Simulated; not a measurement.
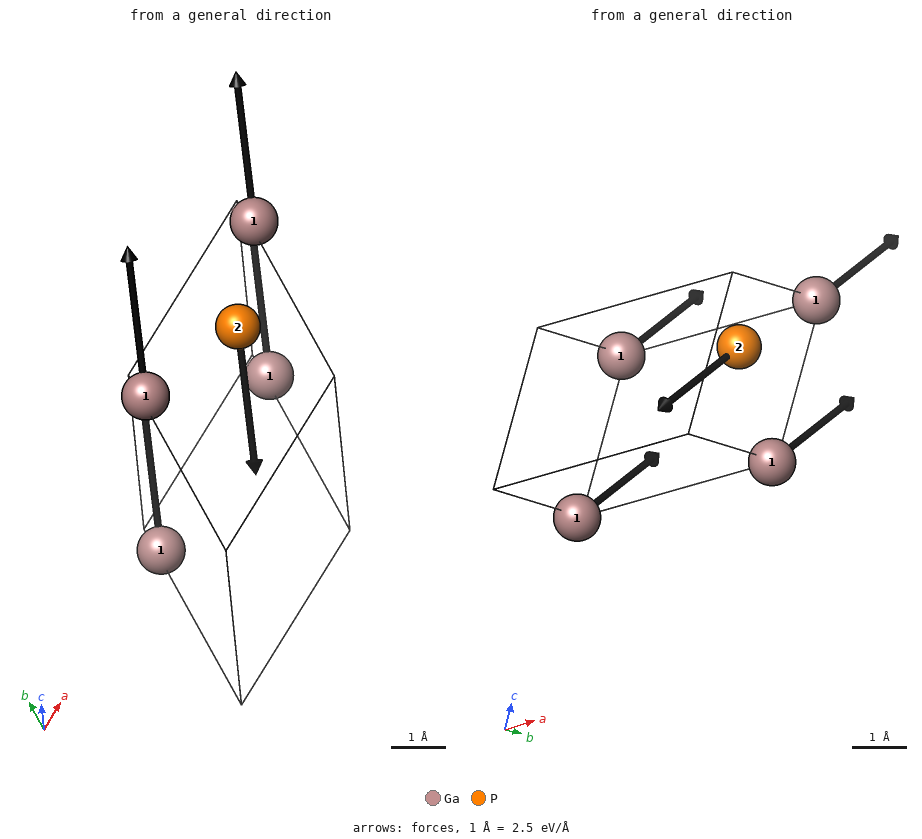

Drawn in the spheres-only manner and seen from two general directions. Thin lines show the simulation cell, with boundary atoms drawn in all their periodic places. The arrows are the computed forces on the atoms.

System: GaP. All computed values are from the program, DFT PBE, scalar-relativistic, plane waves, PAW. Settings: E_cut = 420 eV, k-points on an 8×8×8 grid, Gaussian smearing of 0.05 eV, no spin polarisation.

### Are the atoms in equilibrium?

No. The atoms still feel forces of up to about 6.1 eV/Å, far above a usual threshold of 0.01 to 0.03 eV/Å.

### Which atom feels the largest force?

Ga1 and P2, about 6.1 eV/Å.

It goes back to a structure as deposited in the Crystallography Open Database. The cell was then strained or its atoms displaced on purpose. A calculation with the program used it as input.

Run time: the PBE single point behind this (2 atoms in its input) took 4.4 s of wall time on one thread of AMD EPYC 9R45 (Zen 5), with a peak memory of 0.51 GiB. The host was shared, so the time is rough. The program was a development build.
